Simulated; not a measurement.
# CH₃BBrFO: trial inputs and their diagnosis

3 inputs were typed for CH₃BBrFO. Each is run as it stands; the log then has to tell whether the result can be used.

The runs use an electronic-structure code, Gaussian basis; the settings change from run to run.

### 1 The molecule

An earlier PBE0-D4 in a triple-zeta def2 set relaxation fixed the geometry.

8 atoms, charge 0, spin multiplicity 1.

Atoms are counted from 1 here; the program's logs count them from 0.

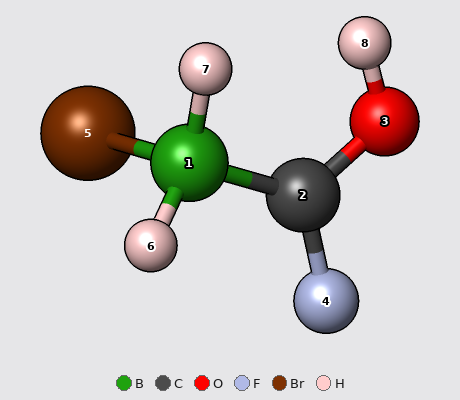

The geometry (boron green, carbon dark grey, oxygen red, fluorine light blue, bromine brown, hydrogen pink); atoms are numbered from 1 in the order of the file.

### 2 Input 1

in.yaml

```yaml
crystal:
  periodic: [false, false, false]
  atoms:
    - {symbol: B, position_ang: [-0.348010, 0.278760, 0.783256]}
    - {symbol: C, position_ang: [-0.138419, -0.454373, -0.587484]}
    - {symbol: O, position_ang: [0.983003, -0.861882, -1.059719]}
    - {symbol: F, position_ang: [-1.083816, -0.704096, -1.422694]}
    - {symbol: Br, position_ang: [-0.137991, 2.136386, -0.101428]}
    - {symbol: H, position_ang: [-1.446817, 0.142681, 1.231945]}
    - {symbol: H, position_ang: [0.594251, 0.068411, 1.503530]}
    - {symbol: H, position_ang: [1.670000, -0.662987, -0.403206]}
basis:
  gaussian: {orbitals: def2-mTZVP}
hamiltonian: {xc: {name: HF}}
correlation: {method: mp2, frozen_orbitals: {B: 9}}
scf: {lower_state_search: full}
```

The run is started by

```console
$ dft run in.yaml --threads 4 --pin off --events-out ev --progress --plain --max-ram 10444MiB
```

The log of the run:

```text
Functional definition: HF
  name "HF"
  cite "Fock, Z. Phys. 61, 126 (1930) doi:10.1007/BF01340294"
  parent pbe
  exchange = exact_x
  correlation = 0
Error: "frozen_orbitals" has no count for C
```

It took 0.05 s on 4 threads of Intel Xeon 6975P-C, shared host.

What is wrong: The program refused the input. Frozen orbitals are typed for one element alone, and the program wants a count for each. To mend it, leave frozen_orbitals out, or give every element a count that its core really has.

### 3 Input 2

in.yaml

```yaml
crystal:
  periodic: [false, false, false]
  atoms:
    - {symbol: B, position_ang: [-0.320170, 0.256459, 0.720596]}
    - {symbol: C, position_ang: [-0.127346, -0.418023, -0.540486]}
    - {symbol: O, position_ang: [0.904363, -0.792932, -0.974942]}
    - {symbol: F, position_ang: [-0.997111, -0.647768, -1.308879]}
    - {symbol: Br, position_ang: [-0.126952, 1.965475, -0.093313]}
    - {symbol: H, position_ang: [-1.331072, 0.131267, 1.133389]}
    - {symbol: H, position_ang: [0.546711, 0.062938, 1.383248]}
    - {symbol: H, position_ang: [1.536400, -0.609948, -0.370950]}
basis:
  gaussian: {orbitals: x2c-TZVPPall}
magnetization: {spin_polarized: true, initial_magnetization: 6}
hamiltonian: {xc: {name: SPW92}}
scf: {lower_state_search: full}
output: {forces: true}
```

Launched as before.

The log of the run:

```text
Functional definition: SPW92
  name "SPW92"
  cite "Dirac, Proc. Camb. Phil. Soc. 26, 376 (1930) doi:10.1017/S0305004100016108"
  cite "Slater, Phys. Rev. 81, 385 (1951) doi:10.1103/PhysRev.81.385"
  cite "Perdew & Wang, Phys. Rev. B 45, 13244 (1992) doi:10.1103/PhysRevB.45.13244"
  exchange = slater_x
  correlation = pw_c
1212 factors; their error is unknown
mean field evaluation 1: about -77252.4114 eV, gradient 7.0e1 eV
mean field evaluation 2: about -76865.0242 eV, gradient 2.6e2 eV
mean field evaluation 4: about -77245.7267 eV, gradient 7.9e1 eV
mean field evaluation 8: about -77277.8246 eV, gradient 1.7e1 eV
mean field evaluation 16: about -77280.0094 eV, gradient 2.3e-5 eV
mean field evaluation 32: about -77278.5397 eV, gradient 5.1e0 eV
mean field evaluation 64: about -77278.4279 eV, gradient 4.5e0 eV
mean field evaluation 96: about -77279.8738 eV, gradient 3.1e0 eV
mean field evaluation 128: about -77272.8115 eV, gradient 5.8e0 eV
mean field evaluation 160: about -77173.6376 eV, gradient 2.0e2 eV
mean field evaluation 192: about -77280.0094 eV, gradient 1.7e-4 eV
mean field evaluation 224: about -77280.0094 eV, gradient 5.2e-4 eV
mean field evaluation 256: about -77280.0094 eV, gradient 2.5e-3 eV
mean field evaluation 288: about -77280.0093 eV, gradient 2.1e-1 eV
mean field -77280.00941722 eV, -2839.9879638112 hartree, gradient 6.9e-6 eV, S^2 12.002486; 13 other end points of the search recorded, 0 dependent functions left out
the calculation of the forces begins
reference -77280.00945136 eV, -2839.9879650658 hartree; 36, 30 occupied and 178, 184 virtual orbitals, 1212 factors
Total energy: -77280.00945136 eV, -2839.9879650658 hartree
Relativity: scalar
Atom 0 at    -0.320170     0.256459     0.720596 Å, force    -0.683871    -2.828165     2.783926 eV/Å
Atom 1 at    -0.127346    -0.418023    -0.540486 Å, force    -2.858721     3.195847     2.239354 eV/Å
Atom 2 at     0.904363    -0.792932    -0.974942 Å, force     6.855020    -5.651351    -6.606634 eV/Å
Atom 3 at    -0.997111    -0.647768    -1.308879 Å, force    -9.818316    -1.652379    -5.685376 eV/Å
Atom 4 at    -0.126952     1.965475    -0.093313 Å, force     0.555362     5.524022    -1.981027 eV/Å
Atom 5 at    -1.331072     0.131267     1.133389 Å, force    -4.185305     0.087813     2.023060 eV/Å
Atom 6 at     0.546711     0.062938     1.383248 Å, force     3.297474    -0.273933     2.758673 eV/Å
Atom 7 at     1.536400    -0.609948    -0.370950 Å, force     6.838358     1.598145     4.468024 eV/Å
Dipole moment:    -0.353572     0.394978    -0.079354 e Å
```

Run time: 12 s. Hardware: 4 threads of Intel Xeon 6975P-C, shared host; peak memory 0.66 GiB.

Diagnosis: The run converged, but a converged run isn't a right one. The spin is set far too high for this molecule. Its coordinates are also moved off the relaxed structure (shortest distance 0.89 Å, against 0.97 Å), and have to be restored too. It asks for 6 unpaired electrons; the ground state has 0. Its energy belongs to an excited spin state, not the ground state. Fix: set initial_magnetization back to that of the ground state.

### 4 Input 3

in.yaml

```yaml
crystal:
  periodic: [false, false, false]
  atoms:
    - {symbol: B, position_ang: [-0.389772, 0.312211, 0.877247]}
    - {symbol: C, position_ang: [-0.155030, -0.508897, -0.657982]}
    - {symbol: O, position_ang: [1.100963, -0.965308, -1.186885]}
    - {symbol: F, position_ang: [-1.213874, -0.788587, -1.593418]}
    - {symbol: Br, position_ang: [-0.154550, 2.392752, -0.113599]}
    - {symbol: H, position_ang: [-1.620435, 0.159803, 1.379778]}
    - {symbol: H, position_ang: [0.665562, 0.076620, 1.683954]}
    - {symbol: H, position_ang: [1.870400, -0.742545, -0.451591]}
basis:
  gaussian: {orbitals: cc-pVDZ}
total_charge: 3
magnetization: {spin_polarized: true, initial_magnetization: 1}
hamiltonian: {xc: {name: wB97}}
output: {forces: true}
```

Launched as before.

The log of the run:

```text
Functional definition: wB97
  name "wB97"
  cite "Chai & Head-Gordon, J. Chem. Phys. 128, 084106 (2008) doi:10.1063/1.2834918"
  cite "Becke, J. Chem. Phys. 107, 8554 (1997) doi:10.1063/1.475007"
  parameter omega = 0.4/bohr
  parameter cx1 = 1.13116
  parameter cx2 = -2.74915
  parameter cx3 = 12.0900
  parameter cx4 = -5.71642
  parameter css1 = -2.55352
  parameter css2 = 11.8926
  parameter css3 = -26.9452
  parameter css4 = 17.0927
  parameter cos1 = 3.99051
  parameter cos2 = -17.0066
  parameter cos3 = 1.07292
  parameter cos4 = 8.88211
  # The coefficients of nought are those of the uniform gas.
  exchange = spin_sum(e_x_unif_sr(omega)*poly(b97_u_x, 1, cx1, cx2, cx3, cx4)) + exact_x_lr(omega)
  correlation = spin_sum(e_c_pw_same_spin*poly(b97_u_same, 1, css1, css2, css3, css4))
      + integral(e_c_pw_opposite_spin*poly(b97_u_opposite, 1, cos1, cos2, cos3, cos4))
1139 factors; their error is unknown
328 factors; integrals over basis functions are off by at most 2.6e-5 eV
mean field evaluation 1: about -76481.3971 eV, gradient 9.1e1 eV
mean field evaluation 2: about -76196.0694 eV, gradient 2.2e2 eV
mean field evaluation 4: about -76512.2072 eV, gradient 3.6e1 eV
mean field evaluation 8: about -76521.0999 eV, gradient 1.9e0 eV
mean field evaluation 16: about -76522.4692 eV, gradient 6.5e-2 eV
mean field evaluation 32: about -76522.4668 eV, gradient 2.1e-1 eV
mean field evaluation 64: about -76504.8339 eV, gradient 6.8e1 eV
mean field evaluation 96: about -76521.4218 eV, gradient 6.2e0 eV
mean field -76522.40229538 eV, -2812.1464156080 hartree, gradient 2.2e-5 eV, S^2 1.706222; 10 other end points of the search recorded, 0 dependent functions left out
the calculation of the forces begins
reference -76522.40228947 eV, -2812.1464153909 hartree; 32, 31 occupied and 66, 67 virtual orbitals, 1139 factors
Total energy: -76522.40228947 eV, -2812.1464153909 hartree
Atom 0 at    -0.389772     0.312211     0.877247 Å, force     1.116044    -1.347291    -3.225907 eV/Å
Atom 1 at    -0.155030    -0.508897    -0.657982 Å, force     1.633215    -3.764505    -6.725838 eV/Å
Atom 2 at     1.100963    -0.965308    -1.186885 Å, force    -4.700252     3.272226     5.282004 eV/Å
Atom 3 at    -1.213874    -0.788587    -1.593418 Å, force     4.834830     1.518980     4.807507 eV/Å
Atom 4 at    -0.154550     2.392752    -0.113599 Å, force    -0.162751     1.105865     0.144872 eV/Å
Atom 5 at    -1.620435     0.159803     1.379778 Å, force    -0.051417    -0.026624     1.161541 eV/Å
Atom 6 at     0.665562     0.076620     1.683954 Å, force    -1.081635     0.315617     0.872681 eV/Å
Atom 7 at     1.870400    -0.742545    -0.451591 Å, force    -1.588032    -1.074267    -2.316861 eV/Å
Dipole moment:     0.331623    -0.323409     1.662376 e Å
```

Wall time 19 s (4 threads of Intel Xeon 6975P-C, shared host); peak memory 0.42 GiB.

What is wrong: The run converged, but a converged run isn't a right one. The charge is far from anything that the molecule holds. The typed spin has to follow the charge. Its coordinates are also moved off the relaxed structure (shortest distance 1.09 Å, against 0.97 Å), and have to be restored too. It asks for charge +3; the species has 0. Its energy belongs to another ion. Cure: type the charge that the molecule really has.

### 5 How the tries ended

| input | level | ended | cause | time |
| --- | --- | --- | --- | --- |
| 1 | MP2/def2-mTZVP | refused | frozen orbitals are typed for one element alone, and the program wants a count for each | 0.05 s |
| 2 | SPW92/x2c-TZVPPall | converged | the spin is set far too high for this molecule | 12 s |
| 3 | wB97/cc-pVDZ | converged | the charge is far from anything that the molecule holds | 19 s |

**Reading.** 1 refused, 2 converged. A refusal costs next to no computing time. The dangerous case is the input that converges on a wrong geometry, charge, spin, basis or grid: often only a look at the input shows it.
